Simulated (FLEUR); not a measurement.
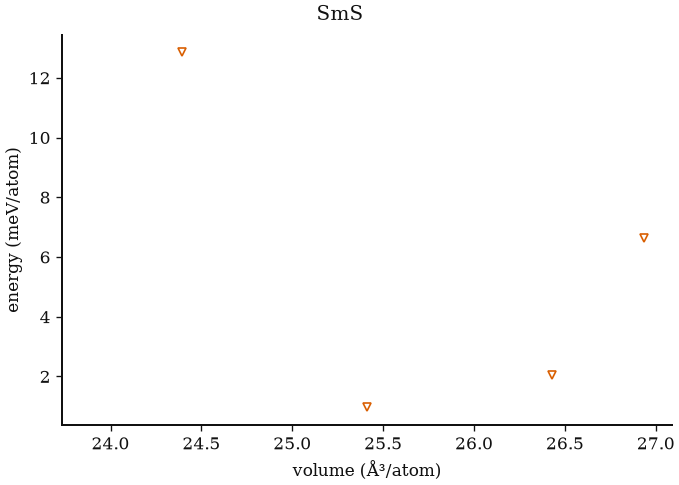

The figure shows the energy against volume for SmS, space group Fm-3m (No. 225).

The given structure:
```
Sm S
1.0
     0.00000    2.94000    2.94000
     2.94000    0.00000    2.94000
     2.94000    2.94000    0.00000
Sm S
1 1
Direct
  0.50000 0.50000 0.50000
  0.00000 0.00000 0.00000
```

Method: all-electron LAPW DFT, collinear spins; energies at scaled volumes of the given cell, shape and fractions fixed, counted from the fit's minimum, third-order Birch-Murnaghan fit (FLEUR MaX-R8.1 (later development tree)). Level: RPBE, collinear spin.

- k mesh: 8×8×8
- occupations: Fermi–Dirac
- smearing width: 0.05 eV
- potentials: all electron
- program settings: basis FLAPW, kmax 4.58 1/bohr

The point at volume 23.89 Å³/atom is left out of the plot. What does the calculation give there?

```
volume (Å³/atom)  energy (meV/atom)
           23.89              24.56
```

Keep in mind: may lie on a higher state.
